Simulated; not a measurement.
**Atomic calculation for Si²⁺**

The silicon ion Si²⁺ in the configuration [He] 2s2 2p5 3s2 3p1 (high spin). Computed at this level: scalar-relativistic Kohn-Sham, PBEsol, spin-polarised, spherical densities, finite nucleus (the in-house radial solver).

The input:
```
Z 14
configuration [He] 2s2 2p5 3s2 3p1
relativity scalar-relativistic
functional pbe_sol,pbe_sol
spin polarised
nucleus finite rms 3.1224 fm
c 137.035999084
```

Energies in input and log are in hartree, lengths in bohr (the nuclear radius in fm).

Log:
```
1s      1   1.0000         -67.45857512
2s      1   1.0000          -6.67944329
2p      1   3.0000          -5.12375399
3s      1   1.0000          -1.22347786
3p      1   1.0000          -0.90076047
1s      2   1.0000         -67.38981176
2s      2   1.0000          -6.55807592
2p      2   2.0000          -4.98648673
3s      2   1.0000          -1.16328705
3p      2   0.0000          -0.84327429
Etot -284.6160730843076
Ekin 285.33261439339174
Encl -664.7635127240496
Eh 113.5947212895656
Exc -18.779896043215295
err 1.2760255356630153e-09
it 13
```

Slater integrals of the outer shells (hartree):

| integral | value |
| --- | --- |
| F0(3p,3p) | 0.4507 |
| F2(3p,3p) | 0.2312 |
| F0(3p,3s) | 0.4730 |
| G1(3p,3s) | 0.3168 |
| F0(3p,2p) | 0.6088 |
| F2(3p,2p) | 0.1072 |
| G0(3p,2p) | 0.0437 |
| G2(3p,2p) | 0.0435 |
| F0(3p,2s) | 0.6019 |
| G1(3p,2s) | 0.0338 |
| F0(3s,3s) | 0.4992 |
| F0(3s,2p) | 0.6599 |
| G1(3s,2p) | 0.0506 |
| F0(3s,2s) | 0.6543 |
| G0(3s,2s) | 0.0403 |
| F0(2p,2p) | 1.7928 |
| F2(2p,2p) | 0.8294 |
| F0(2p,2s) | 1.7018 |
| G1(2p,2s) | 1.0113 |
| F0(2s,2s) | 1.6419 |

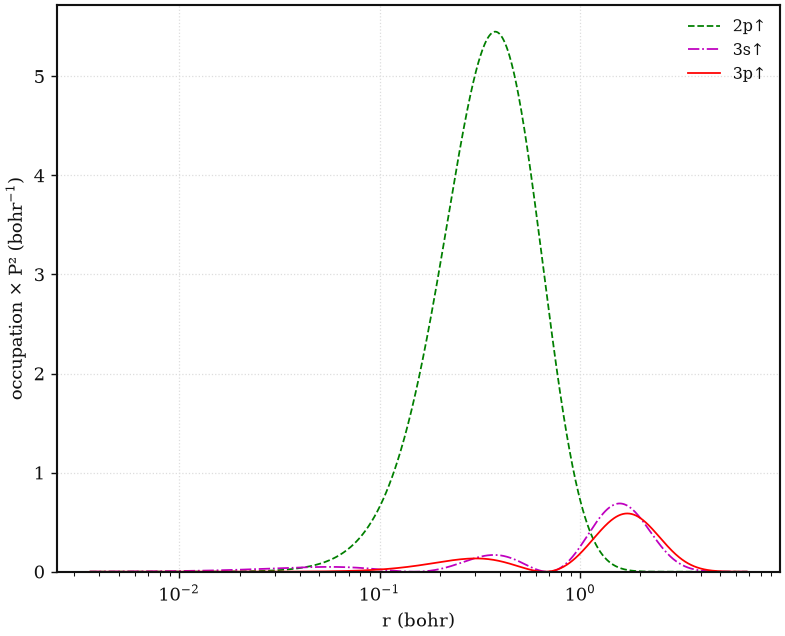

*The radial probability densities P² of 3p up, 3s up and 2p up, each times its occupation.*

2p up: outer maximum at 0.378 bohr, ⟨r⟩ = 0.512 bohr, 0 nodes, eigenvalue −139.4 eV; 3s up: outer maximum at 1.58 bohr, ⟨r⟩ = 1.80 bohr, 2 nodes, eigenvalue −33.3 eV; 3p up: outer maximum at 1.72 bohr, ⟨r⟩ = 2.00 bohr, 1 node, eigenvalue −24.5 eV.

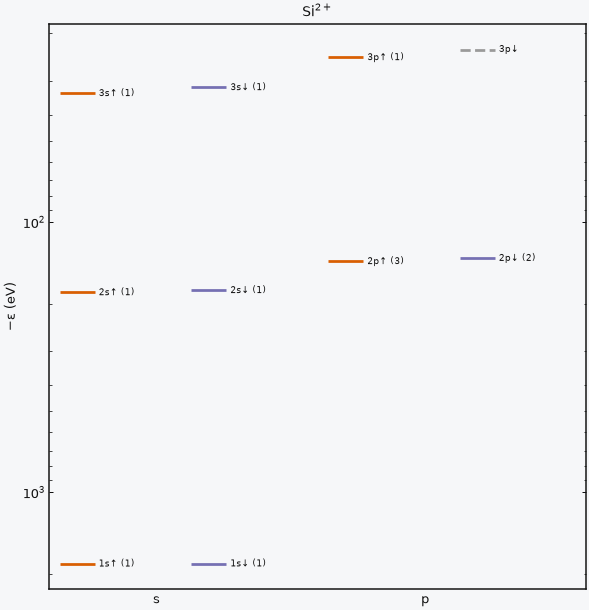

*The occupied levels and a few empty ones, on a logarithmic scale of binding energy, are drawn by angular momentum (occupations in brackets, up spins at the left of each column and down spins at the right, empty levels dashed).*

The highest occupied level is 3p up at −24.5 eV. The highest 5 occupied levels, from the top down, are 3p up (−24.5 eV), 3s down (−31.7 eV), 3s up (−33.3 eV), 2p down (−135.7 eV), 2p up (−139.4 eV). The lowest empty level drawn is 3p down at −22.9 eV. The largest exchange splitting (down less up) among the shells drawn in both spins is that of 2p, 3.74 eV. The open 2p shell lies under a filled one.

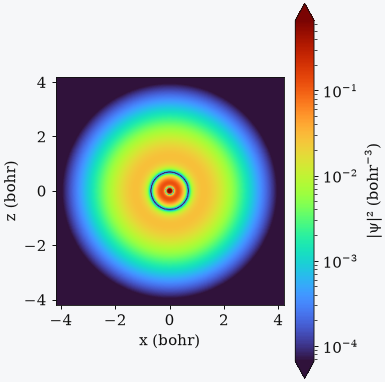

*One occupied orbital of up spin is shown. In the xz plane through the nucleus, the colour gives |ψ|² on a logarithmic scale. The radial function comes from the spherical calculation and is multiplied by a real spherical harmonic; the overall sign is chosen so that the largest lobe of P(r) is positive; at the scalar-relativistic level it is the large component.*

It is 3s of up spin. It has no angular node and 2 radial nodes, at r = 0.148 and 0.690 bohr. The outermost maximum of P² lies at 1.58 bohr, ⟨r⟩ = 1.80 bohr, 90 % of the charge lies within 2.67 bohr, and the eigenvalue is −33.3 eV, with 1 electron in the shell for this spin.

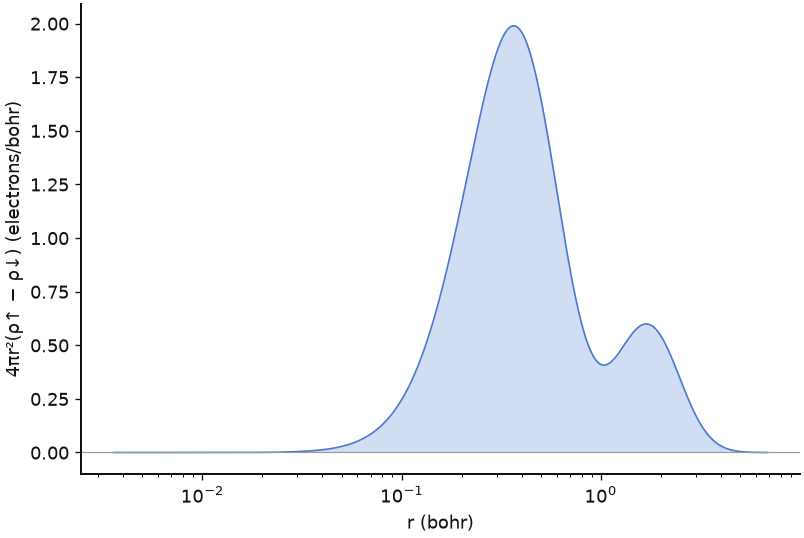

*The radial spin density.*

The curve integrates to 2 unpaired electrons, held by 2p (+1) and 3p (+1). Its largest value, 1.99 electrons/bohr, lies near r = 0.36 bohr. Regions of the opposite sign are negligible.

Summary:

| quantity | value |
| --- | --- |
| outcome | converged |
| total energy | −284.616073 hartree |
| kinetic energy | 285.332614 hartree |
| electron–nucleus energy | −664.763513 hartree |
| Hartree energy | 113.594721 hartree |
| exchange–correlation energy | −18.779896 hartree |
| radius at density 0.001 e/bohr³ | 3.51 bohr |
| SCF iterations | 13 |
| hardware | 1 CPU thread, shared host |

Time and hardware: the run behind this took 0.2 s on one thread (processor not recorded).
